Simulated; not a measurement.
# MgF₂: electron bands

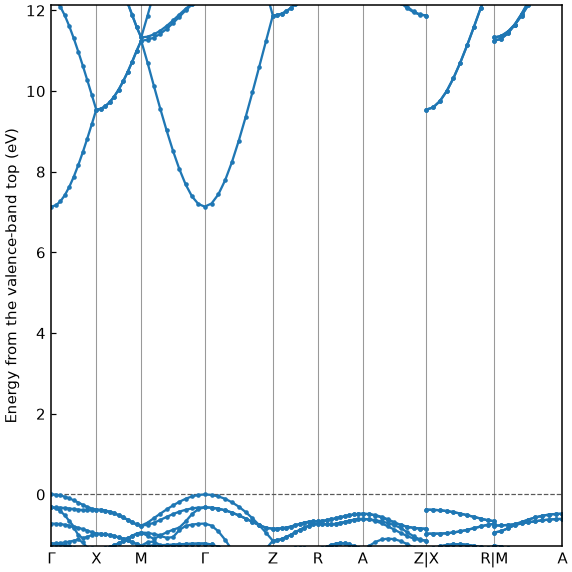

Sellaite (MgF₂) (space group P4₂/mnm, No. 136); a = 4.625 Å and c = 3.052 Å. The bands below were computed with PBE (a plane-wave cutoff of 420 eV and 4 × 4 × 6 k-points). Dots are the computed points. Zero is the top of the valence band.

Both band edges lie at Γ on this path. The smallest gap on the path, 7.13 eV, is a vertical one to within 0.01 eV. Gaps from PBE tend to fall short of measured ones, often by a third or more.

The run (SCF and bands, PBE, MgF2, 6 atoms, k-mesh 4×4×6, cutoff 420 eV) took 8.6 s on 1 × NVIDIA H100 80GB HBM3 (shared by up to 6 runs) with 3 threads of AMD EPYC 7R13 (Zen 3), shared host.
